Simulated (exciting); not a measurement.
# X-ray absorption near the Si K edge of SiS₂ from the Bethe–Salpeter equation

SiS₂ (space group I4̄2d, No. 122); a = 5.420 Å and c = 8.718 Å. The absorbing Si atom has four S at 2.13 Å as nearest neighbours. The all-electron program exciting solved the Bethe–Salpeter equation for the Si K edge on LDA bands, with 43 empty bands on 3 × 3 × 3 k-points and a Lorentzian half width of 0.45 eV. One curve leaves out the interaction between the excited electron and the core hole.

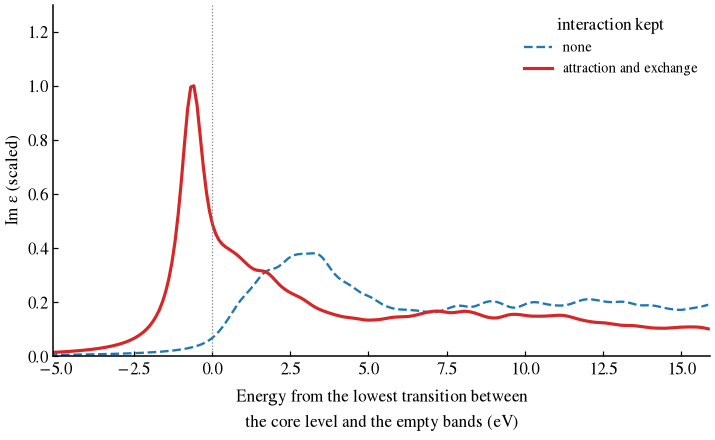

In the range drawn the curve without any interaction is highest at 3.2 eV, the one with the full interaction at −0.6 eV. Of the absorption drawn, the part below 3 eV rises from 24 to 54 %: the attraction between the electron and the hole moves weight down. The maximum at −0.6 eV lies under the onset: there the electron is bound to the core hole. On 27 k-points such energies aren't converged. Leaving out the exchange part of the interaction changes the curve by at most 1 % of its height. Small wiggles at higher energy come partly from the coarse mesh.

Unless a measurement is named, the values are calculated.

Measured cost of this study's runs, whether or not they are used above (exciting, LDA, LAPW, SiS2, 6 atoms), on shared hosts:

| run | k-mesh | empty bands | hardware | runs | wall time |
| --- | --- | --- | --- | --- | --- |
| SCF | 3×3×4 | – | 2 MPI ranks of Intel Xeon 6975P-C (Granite Rapids) | 2 | 2.3 to 2.7 min each |
| core-level BSE | 3×3×3 | 43 | 2 MPI ranks of Intel Xeon 6975P-C (Granite Rapids) | 1 | 28 min |
| independent-particle core spectrum, from stored matrix elements | 3×3×3 | 43 | 2 threads of Intel Xeon 6975P-C (Granite Rapids) | 1 | 1.5 s |
| core-level BSE without exchange, from stored matrix elements | 3×3×3 | 43 | 2 threads of Intel Xeon 6975P-C (Granite Rapids) | 1 | 9 s |

Each time is that of one step. Some steps read the files of earlier runs, which need not all be listed here.
